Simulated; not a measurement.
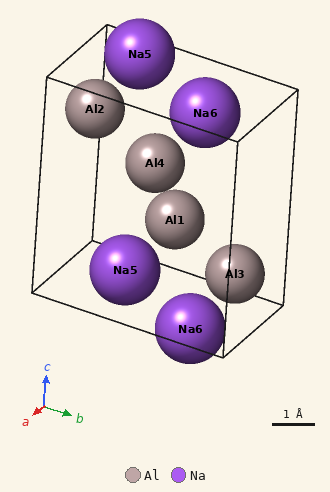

The starting structure (spheres-only view of the cell of the calculation, seen slightly off an axis; atoms are numbered from 1 in the order of the input). An atom can appear more than once, as a periodic image.

**Geometry relaxation, with input and output: NaAl₂ (part 1 of 2)**

NaAl₂ (6 atoms in the cell), computed with DFT PBEsol, scalar-relativistic, plane waves, PAW, no spin polarisation.

The structure was made by swapping elements on the sites of another compound; it need not be a known phase. It belongs to a series of runs on one base structure; here: Cu -> Na on all its sites, cell and atoms relaxed. Figures and captions count atoms from 1; the log counts them from 0 in places.

Output
```
Engine: dft, x86_64-unknown-linux-gnu
Pseudopotentials: kind: paw
Pseudopotential: Al, paw, valence charge 3, recommended cutoff 420 eV (normal), Al.paw
Pseudopotential: Na, paw, valence charge 9, recommended cutoff 420 eV (normal), Na.paw
Functional definition: PBEsol
  exchange = pbesol_x
  correlation = pbesol_c
Crystal: 6 atoms, lattice volume = 103.294 Å³
Basis set: ecut = 420 eV, 2041 PW (Γ), exchange–correlation on 72×72×72 points (8 copies of the dense FFT grid, shifted against one another)
Bands: 21, of which v1, the nominal top of the filled ones, is band 15 counted from 1 (14 counted from 0)
Symmetry: 16 space group operations
Space group: I4/mcm (ITA 140), of the structure as read, at distance tolerance 4.7e-5 Å
k-points: 30 of 216
Non-local potential: Al, projectors of the file, l = 0: 2, l = 1: 2, l = 2: 1
Non-local potential: Na, projectors of the file, l = 0: 3, l = 1: 2, l = 2: 1
PAW form: soft (Blöchl's): semilocal exchange-correlation on the pseudo side does not see the compensation charge
PAW frozen core: Al, regenerated for the run's functional, and the local potential with it (the file was generated under x = pbe(κ = 0.804, μ = 0.2195149727645171), c = pbe(β = 0.06672455060314922))
PAW frozen core: Na, regenerated for the run's functional, and the local potential with it (the file was generated under x = pbe(κ = 0.804, μ = 0.2195149727645171), c = pbe(β = 0.06672455060314922))
PAW one-centre angular grid: Al, 110 points (default); XC on 64 Gauss nodes
PAW one-centre angular grid: Na, 110 points (default); XC on 64 Gauss nodes
Initial density: superposition of atomic densities (neutral atoms: chi_scale 0, normalization atom), corrected by the library's trained network
Initial wavefunctions: pseudopotential atomic-orbital guess
Functional: x = pbesol(κ = 0.804, μ = 0.12345679012345678), c = pbesol(β = 0.046)
SCF iter   1: F=—  HF=-5045.466800 eV  |F-HF|=—  |Δ(HF+E_count)|=         —  Δρ=3.56e-3  dr2=1.11e-2  ethr=1.77e-3  ⟨swp⟩=8.3  Hψ=3762  notcnv=0
preconditioner: auto → Kerker (q_TF=auto, 2.220 Å⁻¹)  [metal: Δε(μ)=0.044 eV  Ē_g=5.935 eV  σ=0.100 eV  W_gap=0.24  n_scr=16 (ndim 8)  ℏωp=13.7 eV  f_vac=0.000  D(μ)=1.46/eV (n_scr^D=12)]
SCF iter   2: F=—  HF=-5045.460919 eV  |F-HF|=—  |Δ(HF+E_count)|=   5.88e-3  Δρ=1.77e-3  dr2=3.51e-3  ethr=3.69e-5  ⟨swp⟩=2.6  Hψ=1290  notcnv=0
SCF iter   3: F=—  HF=-5045.460043 eV  |F-HF|=—  |Δ(HF+E_count)|=   8.76e-4  Δρ=4.59e-4  dr2=2.22e-4  ethr=1.17e-5  ⟨swp⟩=2.6  Hψ=1075  notcnv=0
SCF iter   4: F=—  HF=-5045.460004 eV  |F-HF|=—  |Δ(HF+E_count)|=   3.91e-5  Δρ=9.07e-5  dr2=4.93e-6  ethr=7.41e-7  ⟨swp⟩=2.8  Hψ=1057  notcnv=0
SCF iter   5: F=—  HF=-5045.460008 eV  |F-HF|=—  |Δ(HF+E_count)|=   3.48e-6  Δρ=4.13e-5  dr2=7.94e-7  ethr=1.64e-8  ⟨swp⟩=2.1  Hψ=1027  notcnv=0
SCF iter   6: F=-5045.460007 eV  HF=-5045.460007 eV  |F-HF|=2.16e-8  |Δ(HF+E_count)|=   5.16e-7  Δρ=6.54e-6  dr2=2.45e-8  ethr=3.33e-10  ⟨swp⟩=6.4  Hψ=3009  notcnv=0
SCF 1 converged in 6 iterations: F = -5045.460007 eV  dr2 = 2.45e-8
  greatest PAW one-centre occupation: 1.000 electrons in one spin orbital (limit 2), on the Na atom at site 5 (counted from 0), in its partial waves of l = 1
relax step   1: F+E_penalty+E_count = -5045.46000737 eV  Δ(F+E_penalty+E_count) = +0.000e0 eV  max|allowed force component| = 6.307e-1 eV/Å  Δτ_max = 0.0000 Å  P = +12.323 GPa  Ω = 103.294 Å³  (6 SCF iters, dr2 threshold 1.00e-7 eV, accepted)
Crystal: 6 atoms, lattice volume = 116.038 Å³
Basis set: ecut = 420 eV, 2225 PW (Γ), exchange–correlation on 72×72×72 points (8 copies of the dense FFT grid, shifted against one another)
Initial density: handed on by an earlier stage of this run
Initial wavefunctions: those handed on with the density
iter 1 solved again at ethr=1.89e-4 eV; its pass at ethr=3.10e-3 eV (dr2=5.67e-2 eV) is discarded
SCF iter   1: F=—  HF=-5046.472080 eV  |F-HF|=—  |Δ(HF+E_count)|=         —  Δρ=4.84e-3  dr2=5.72e-2  ethr=1.89e-4  ⟨swp⟩=1.0  Hψ=4099  notcnv=0
preconditioner: auto → Kerker (q_TF=auto, 2.178 Å⁻¹)  [metal: Δε(μ)=0.081 eV  Ē_g=5.591 eV  σ=0.100 eV  W_gap=0.43  n_scr=16 (ndim 8)  ℏωp=12.9 eV  f_vac=0.000  D(μ)=1.14/eV (n_scr^D=4)]
SCF iter   2: F=—  HF=-5046.460582 eV  |F-HF|=—  |Δ(HF+E_count)|=   1.15e-2  Δρ=3.14e-3  dr2=2.39e-2  ethr=1.89e-4  ⟨swp⟩=1.0  Hψ=630  notcnv=0
SCF iter   3: F=—  HF=-5046.452865 eV  |F-HF|=—  |Δ(HF+E_count)|=   7.72e-3  Δρ=3.10e-4  dr2=1.07e-4  ethr=7.98e-5  ⟨swp⟩=2.0  Hψ=793  notcnv=0
SCF iter   4: F=—  HF=-5046.452860 eV  |F-HF|=—  |Δ(HF+E_count)|=   4.12e-6  Δρ=9.91e-5  dr2=8.50e-6  ethr=3.56e-7  ⟨swp⟩=2.8  Hψ=1091  notcnv=0
SCF iter   5: F=—  HF=-5046.452857 eV  |F-HF|=—  |Δ(HF+E_count)|=   3.77e-6  Δρ=2.70e-5  dr2=7.48e-7  ethr=2.83e-8  ⟨swp⟩=2.0  Hψ=870  notcnv=0
SCF iter   6: F=-5046.452856 eV  HF=-5046.452856 eV  |F-HF|=7.01e-9  |Δ(HF+E_count)|=   3.88e-7  Δρ=4.10e-6  dr2=2.17e-8  ethr=2.00e-9  ⟨swp⟩=5.7  Hψ=2674  notcnv=0
SCF 2 converged in 6 iterations: F = -5046.452856 eV  dr2 = 2.17e-8
  greatest PAW one-centre occupation: 0.999 electrons in one spin orbital (limit 2), on the Na atom at site 5 (counted from 0), in its partial waves of l = 0
relax step   2: F+E_penalty+E_count = -5046.45285628 eV  Δ(F+E_penalty+E_count) = -9.928e-1 eV  max|allowed force component| = 3.310e-1 eV/Å  Δτ_max = 0.1121 Å  P = +4.308 GPa  Ω = 116.038 Å³  energy of the carried Pulay correction = -2.568e-3 eV  (6 SCF iters, dr2 threshold 6.00e-7 eV, accepted)
Crystal: 6 atoms, lattice volume = 123.684 Å³
Basis set: ecut = 420 eV, 2437 PW (Γ), exchange–correlation on 72×72×72 points (8 copies of the dense FFT grid, shifted against one another)
iter 1 solved again at ethr=4.96e-4 eV; its pass at ethr=3.10e-3 eV (dr2=1.49e-1 eV) is discarded
SCF iter   1: F=—  HF=-5046.705714 eV  |F-HF|=—  |Δ(HF+E_count)|=         —  Δρ=6.32e-3  dr2=1.51e-1  ethr=4.96e-4  ⟨swp⟩=1.0  Hψ=4025  notcnv=0
preconditioner: auto → Kerker (q_TF=auto, 2.155 Å⁻¹)  [metal: Δε(μ)=0.009 eV  Ē_g=5.495 eV  σ=0.100 eV  W_gap=0.05  n_scr=16 (ndim 8)  ℏωp=12.5 eV  f_vac=0.000  D(μ)=3.23/eV (n_scr^D=16)]
SCF iter   2: F=—  HF=-5046.677834 eV  |F-HF|=—  |Δ(HF+E_count)|=   2.79e-2  Δρ=3.84e-3  dr2=5.93e-2  ethr=4.96e-4  ⟨swp⟩=1.0  Hψ=630  notcnv=0
SCF iter   3: F=—  HF=-5046.662036 eV  |F-HF|=—  |Δ(HF+E_count)|=   1.58e-2  Δρ=6.46e-4  dr2=7.33e-4  ethr=1.98e-4  ⟨swp⟩=2.0  Hψ=871  notcnv=0
SCF iter   4: F=—  HF=-5046.661903 eV  |F-HF|=—  |Δ(HF+E_count)|=   1.33e-4  Δρ=2.40e-4  dr2=1.56e-4  ethr=2.44e-6  ⟨swp⟩=2.3  Hψ=953  notcnv=0
SCF iter   5: F=—  HF=-5046.661805 eV  |F-HF|=—  |Δ(HF+E_count)|=   9.77e-5  Δρ=6.65e-5  dr2=1.92e-5  ethr=5.19e-7  ⟨swp⟩=2.3  Hψ=1083  notcnv=0
SCF iter   6: F=—  HF=-5046.661799 eV  |F-HF|=—  |Δ(HF+E_count)|=   6.30e-6  Δρ=2.14e-5  dr2=6.68e-7  ethr=6.41e-8  ⟨swp⟩=2.7  Hψ=970  notcnv=0
SCF iter   7: F=-5046.661798 eV  HF=-5046.661798 eV  |F-HF|=5.07e-8  |Δ(HF+E_count)|=   1.58e-7  Δρ=3.87e-6  dr2=6.61e-8  ethr=2.00e-9  ⟨swp⟩=5.4  Hψ=2440  notcnv=0
SCF 3 converged in 7 iterations: F = -5046.661798 eV  dr2 = 6.61e-8
relax step   3: F+E_penalty+E_count = -5046.66179837 eV  Δ(F+E_penalty+E_count) = -2.089e-1 eV  max|allowed force component| = 3.559e-1 eV/Å  Δτ_max = 0.1548 Å  P = +2.506 GPa  Ω = 123.684 Å³  energy of the carried Pulay correction = -3.972e-3 eV  (7 SCF iters, dr2 threshold 6.00e-7 eV, accepted)
Crystal: 6 atoms, lattice volume = 128.027 Å³
Basis set: ecut = 420 eV, 2509 PW (Γ), exchange–correlation on 72×72×72 points (8 copies of the dense FFT grid, shifted against one another)
iter 1 solved again at ethr=1.37e-4 eV; its pass at ethr=3.10e-3 eV (dr2=4.11e-2 eV) is discarded
SCF iter   1: F=—  HF=-5046.769028 eV  |F-HF|=—  |Δ(HF+E_count)|=         —  Δρ=3.25e-3  dr2=4.12e-2  ethr=1.37e-4  ⟨swp⟩=1.0  Hψ=4125  notcnv=0
preconditioner: auto → Kerker (q_TF=auto, 2.142 Å⁻¹)  [metal: Δε(μ)=0.018 eV  Ē_g=5.340 eV  σ=0.100 eV  W_gap=0.10  n_scr=16 (ndim 8)  ℏωp=12.3 eV  f_vac=0.000  D(μ)=3.42/eV (n_scr^D=16)]
SCF iter   2: F=—  HF=-5046.760832 eV  |F-HF|=—  |Δ(HF+E_count)|=   8.20e-3  Δρ=1.86e-3  dr2=1.39e-2  ethr=1.37e-4  ⟨swp⟩=1.0  Hψ=630  notcnv=0
SCF iter   3: F=—  HF=-5046.756955 eV  |F-HF|=—  |Δ(HF+E_count)|=   3.88e-3  Δρ=2.17e-4  dr2=9.56e-5  ethr=4.64e-5  ⟨swp⟩=2.0  Hψ=785  notcnv=0
SCF iter   4: F=—  HF=-5046.756964 eV  |F-HF|=—  |Δ(HF+E_count)|=   8.84e-6  Δρ=5.31e-5  dr2=8.87e-6  ethr=3.19e-7  ⟨swp⟩=2.0  Hψ=733  notcnv=0
SCF iter   5: F=-5046.756961 eV  HF=-5046.756961 eV  |F-HF|=1.00e-7  |Δ(HF+E_count)|=   2.82e-6  Δρ=1.28e-5  dr2=2.32e-7  ethr=2.00e-9  ⟨swp⟩=4.5  Hψ=2982  notcnv=0
SCF 4 converged in 5 iterations: F = -5046.756961 eV  dr2 = 2.32e-7
relax step   4: F+E_penalty+E_count = -5046.75696108 eV  Δ(F+E_penalty+E_count) = -9.516e-2 eV  max|allowed force component| = 4.191e-2 eV/Å  Δτ_max = 0.0511 Å  P = +0.254 GPa  Ω = 128.027 Å³  energy of the carried Pulay correction = -4.728e-3 eV  (5 SCF iters, dr2 threshold 6.00e-7 eV, accepted)
Basis set: ecut = 420 eV, 2509 PW (Γ), exchange–correlation on 80×80×80 points (8 copies of the dense FFT grid, shifted against one another)
Initial wavefunctions: pseudopotential atomic-orbital guess (no wavefunctions were taken with the density)
iter 1 solved again at ethr=1.78e-7 eV; its pass at ethr=3.10e-3 eV (dr2=5.35e-5 eV) is discarded
SCF iter   1: F=—  HF=-5046.773834 eV  |F-HF|=—  |Δ(HF+E_count)|=         —  Δρ=5.31e-4  dr2=1.85e-5  ethr=1.78e-7  ⟨swp⟩=2.5  Hψ=4958  notcnv=0
preconditioner: auto → Kerker (q_TF=auto, 2.142 Å⁻¹)  [metal: Δε(μ)=0.041 eV  Ē_g=5.340 eV  σ=0.100 eV  W_gap=0.23  n_scr=16 (ndim 8)  ℏωp=12.3 eV  f_vac=0.000  D(μ)=3.50/eV (n_scr^D=16)]
SCF iter   2: F=—  HF=-5046.773656 eV  |F-HF|=—  |Δ(HF+E_count)|=   1.77e-4  Δρ=2.67e-4  dr2=4.04e-6  ethr=6.16e-8  ⟨swp⟩=2.3  Hψ=1039  notcnv=0
SCF iter   3: F=—  HF=-5046.773596 eV  |F-HF|=—  |Δ(HF+E_count)|=   6.00e-5  Δρ=3.09e-5  dr2=1.99e-7  ethr=1.35e-8  ⟨swp⟩=2.7  Hψ=978  notcnv=0
SCF iter   4: F=—  HF=-5046.773596 eV  |F-HF|=—  |Δ(HF+E_count)|=   5.10e-7  Δρ=4.02e-6  dr2=5.86e-8  ethr=6.62e-10  ⟨swp⟩=2.7  Hψ=1023  notcnv=0
SCF iter   5: F=-5046.773596 eV  HF=-5046.773596 eV  |F-HF|=3.23e-9  |Δ(HF+E_count)|=   1.19e-8  Δρ=1.02e-6  dr2=4.85e-9  ethr=2.00e-11  ⟨swp⟩=3.1  Hψ=2154  notcnv=0
SCF 5 converged in 5 iterations: F = -5046.773596 eV  dr2 = 4.85e-9
relax step   5: F+E_penalty+E_count = -5046.77359586 eV  Δ(F+E_penalty+E_count) = -1.663e-2 eV  max|allowed force component| = 4.264e-2 eV/Å  Δτ_max = 0.0000 Å  P = +0.428 GPa  Ω = 128.027 Å³  stress off target by 6.96e-1 GPa  SCF on the basis re-selected at this cell (its energy is not comparable with the rows above)  (5 SCF iters)
basis re-selected at this cell: Δ(F+E_penalty+E_count) = -1.663e-2 eV, ΔP = +0.174 GPa vs the last step (what re-selecting the basis moved, of the pressure what is left beyond the Pulay correction that the steps carried, after the strain that the cell walked since its last selection, with what the two solves' SCF thresholds leave and, on support functions, any second-order correction that the steps lacked; it is no measure of the basis error at this ecutwfc). The dense FFT grid was sized anew with the basis: this SCF ran on 40×40×40 points, the steps before it on 36×36×36, so part of this shift can come from that change (see relax.cell in the input reference). This SCF's stress stands 6.96e-1 GPa from its target on what of the cell is left free (relax.cell.stress_tol is 5.00e-1 GPa) and its largest allowed force component is 4.26e-2 eV/Å (relax.f_tol is 5.00e-2 eV/Å): not within both, so this SCF does not close the relaxation
Crystal: 6 atoms, lattice volume = 129.673 Å³
Basis set: ecut = 420 eV, 2565 PW (Γ), exchange–correlation on 80×80×80 points (8 copies of the dense FFT grid, shifted against one another)
iter 1 solved again at ethr=2.43e-6 eV; its pass at ethr=3.10e-3 eV (dr2=7.30e-4 eV) is discarded
SCF iter   1: F=—  HF=-5046.782776 eV  |F-HF|=—  |Δ(HF+E_count)|=         —  Δρ=4.27e-4  dr2=7.84e-4  ethr=2.43e-6  ⟨swp⟩=2.0  Hψ=3900  notcnv=0
preconditioner: auto → Kerker (q_TF=auto, 2.138 Å⁻¹)  [metal: Δε(μ)=0.014 eV  Ē_g=5.321 eV  σ=0.100 eV  W_gap=0.08  n_scr=16 (ndim 8)  ℏωp=12.2 eV  f_vac=0.000  D(μ)=3.48/eV (n_scr^D=16)]
SCF iter   2: F=—  HF=-5046.782657 eV  |F-HF|=—  |Δ(HF+E_count)|=   1.19e-4  Δρ=2.73e-4  dr2=3.22e-4  ethr=2.43e-6  ⟨swp⟩=1.0  Hψ=630  notcnv=0
SCF iter   3: F=—  HF=-5046.782561 eV  |F-HF|=—  |Δ(HF+E_count)|=   9.57e-5  Δρ=5.20e-5  dr2=7.22e-6  ethr=1.07e-6  ⟨swp⟩=2.0  Hψ=803  notcnv=0
SCF iter   4: F=—  HF=-5046.782559 eV  |F-HF|=—  |Δ(HF+E_count)|=   2.44e-6  Δρ=2.53e-5  dr2=7.60e-7  ethr=2.41e-8  ⟨swp⟩=2.0  Hψ=1012  notcnv=0
SCF iter   5: F=-5046.782558 eV  HF=-5046.782558 eV  |F-HF|=2.07e-8  |Δ(HF+E_count)|=   3.74e-7  Δρ=5.18e-6  dr2=5.41e-8  ethr=2.00e-9  ⟨swp⟩=5.3  Hψ=2553  notcnv=0
SCF 6 converged in 5 iterations: F = -5046.782558 eV  dr2 = 5.41e-8
relax step   6: F+E_penalty+E_count = -5046.78255848 eV  Δ(F+E_penalty+E_count) = -8.963e-3 eV  max|allowed force component| = 1.299e-2 eV/Å  Δτ_max = 0.0125 Å  P = +0.029 GPa  Ω = 129.673 Å³  energy of the carried Pulay correction = -2.774e-4 eV  (5 SCF iters, dr2 threshold 6.00e-7 eV, accepted)
Crystal: 6 atoms, lattice volume = 130.401 Å³
Basis set: ecut = 420 eV, 2549 PW (Γ), exchange–correlation on 80×80×80 points (8 copies of the dense FFT grid, shifted against one another)
iter 1 solved again at ethr=1.92e-6 eV; its pass at ethr=3.10e-3 eV (dr2=5.76e-4 eV) is discarded
SCF iter   1: F=—  HF=-5046.787439 eV  |F-HF|=—  |Δ(HF+E_count)|=         —  Δρ=4.59e-4  dr2=6.53e-4  ethr=1.92e-6  ⟨swp⟩=2.7  Hψ=4108  notcnv=0
preconditioner: auto → Kerker (q_TF=auto, 2.136 Å⁻¹)  [metal: Δε(μ)=0.031 eV  Ē_g=5.325 eV  σ=0.100 eV  W_gap=0.17  n_scr=16 (ndim 8)  ℏωp=12.2 eV  f_vac=0.000  D(μ)=3.14/eV (n_scr^D=16)]
SCF iter   2: F=—  HF=-5046.787362 eV  |F-HF|=—  |Δ(HF+E_count)|=   7.75e-5  Δρ=3.04e-4  dr2=3.08e-4  ethr=1.92e-6  ⟨swp⟩=1.0  Hψ=630  notcnv=0
SCF iter   3: F=—  HF=-5046.787290 eV  |F-HF|=—  |Δ(HF+E_count)|=   7.17e-5  Δρ=5.80e-5  dr2=8.39e-6  ethr=1.03e-6  ⟨swp⟩=2.0  Hψ=791  notcnv=0
SCF iter   4: F=—  HF=-5046.787278 eV  |F-HF|=—  |Δ(HF+E_count)|=   1.26e-5  Δρ=2.72e-5  dr2=1.47e-6  ethr=2.80e-8  ⟨swp⟩=2.1  Hψ=1029  notcnv=0
SCF iter   5: F=—  HF=-5046.787278 eV  |F-HF|=—  |Δ(HF+E_count)|=   8.94e-8  Δρ=4.68e-6  dr2=4.06e-8  ethr=4.91e-9  ⟨swp⟩=2.4  Hψ=858  notcnv=0
SCF iter   6: F=-5046.787278 eV  HF=-5046.787278 eV  |F-HF|=2.47e-10  |Δ(HF+E_count)|=   7.47e-9  Δρ=8.42e-7  dr2=1.14e-9  ethr=2.00e-11  ⟨swp⟩=4.5  Hψ=2232  notcnv=0
SCF 7 converged in 6 iterations: F = -5046.787278 eV  dr2 = 1.14e-9
relax step   7: F+E_penalty+E_count = -5046.78727755 eV  Δ(F+E_penalty+E_count) = -4.719e-3 eV  max|allowed force component| = 1.769e-2 eV/Å  Δτ_max = 0.0106 Å  P = -0.171 GPa  Ω = 130.401 Å³  energy of the carried Pulay correction = -4.285e-4 eV  (6 SCF iters, accepted)
iter 1 solved again at ethr=1.12e-7 eV; its pass at ethr=3.10e-3 eV (dr2=3.35e-5 eV) is discarded
SCF iter   1: F=—  HF=-5046.787906 eV  |F-HF|=—  |Δ(HF+E_count)|=         —  Δρ=2.58e-4  dr2=2.04e-6  ethr=1.12e-7  ⟨swp⟩=2.9  Hψ=5026  notcnv=0
preconditioner: auto → Kerker (q_TF=auto, 2.136 Å⁻¹)  [metal: Δε(μ)=0.033 eV  Ē_g=5.324 eV  σ=0.100 eV  W_gap=0.19  n_scr=16 (ndim 8)  ℏωp=12.2 eV  f_vac=0.000  D(μ)=3.16/eV (n_scr^D=16)]
SCF iter   2: F=—  HF=-5046.787835 eV  |F-HF|=—  |Δ(HF+E_count)|=   7.12e-5  Δρ=1.30e-4  dr2=4.74e-7  ethr=6.80e-9  ⟨swp⟩=2.5  Hψ=938  notcnv=0
SCF iter   3: F=—  HF=-5046.787814 eV  |F-HF|=—  |Δ(HF+E_count)|=   2.13e-5  Δρ=6.36e-6  dr2=1.37e-8  ethr=1.58e-9  ⟨swp⟩=2.0  Hψ=986  notcnv=0
SCF iter   4: F=-5046.787814 eV  HF=-5046.787814 eV  |F-HF|=4.03e-9  |Δ(HF+E_count)|=   4.06e-8  Δρ=1.39e-6  dr2=4.57e-9  ethr=2.00e-11  ⟨swp⟩=5.1  Hψ=2356  notcnv=0
SCF 8 converged in 4 iterations: F = -5046.787814 eV  dr2 = 4.57e-9
relax step   8: F+E_penalty+E_count = -5046.78781369 eV  Δ(F+E_penalty+E_count) = -5.361e-4 eV  max|allowed force component| = 1.772e-2 eV/Å  Δτ_max = 0.0000 Å  P = -0.171 GPa  Ω = 130.401 Å³  stress off target by 4.33e-1 GPa  SCF on the basis re-selected at this cell (its energy is not comparable with the rows above)  (4 SCF iters)
```

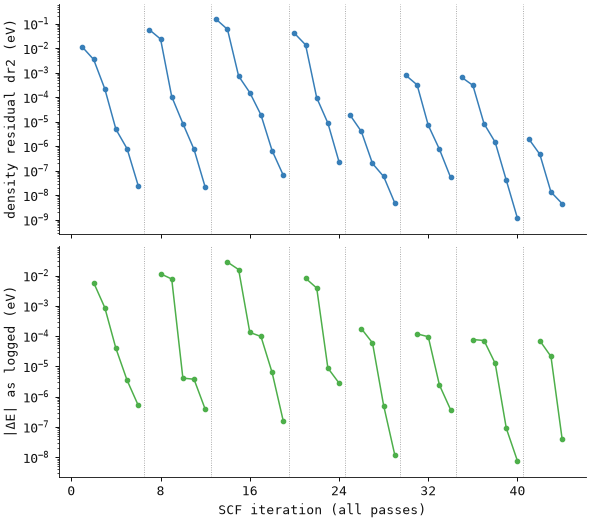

Convergence of the self-consistent field: density residual dr2 and size of the energy change against the SCF iteration. The dotted lines part the SCF passes of the relaxation: geometry steps, rejected trials and re-solves on a re-selected basis. The 8 passes take 4 to 7 iterations each, 44 in all.

Time and hardware: the PBEsol cell relaxation behind this (6 atoms in its input) needed 17 s of wall time on one thread of Intel Xeon 6975P-C (Granite Rapids), with a peak memory of 0.45 GiB. Command: `dft run input.yaml --threads 1 --pin off --max-ram 2560MiB --backend cpu --events-out ev --progress --plain --runs-dir out`. The host was shared with other jobs. The program was a development build.
